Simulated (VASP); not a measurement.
# TmSb seen along its three axes

TmSb, trigonal, space group R3̄m (No. 166), with a = 4.340 Å and c = 10.659 Å. The picture shows the structure after relaxing cell and atoms with LDA+U in VASP.

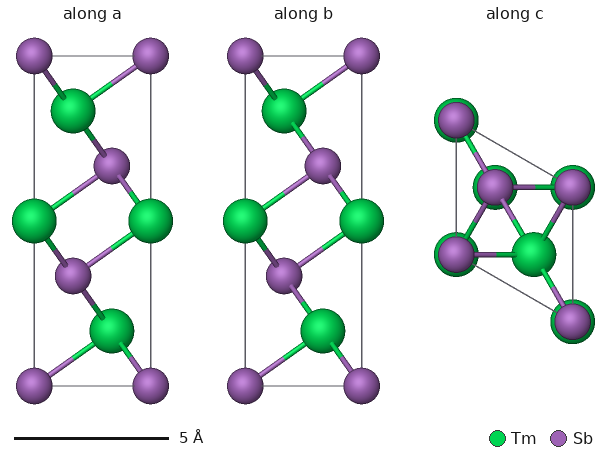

Down c the outline of the cell is a rhombus with angles of 60° and 120°, 4.34 Å on a side. The other two views show the cell's height c = 10.66 Å.

Atoms that lie behind one another merge in such a view: the 16 balls drawn show at 10 places down a, 10 places down b and 6 places down c.

Measured cost: 21 min on 4 MPI ranks of Intel Xeon 6975P-C (Granite Rapids), shared host (VASP, cell relaxation, LDA+U, spin-polarised, TmSb, 4 atoms, k-mesh 8×8×8, cutoff 450 eV).
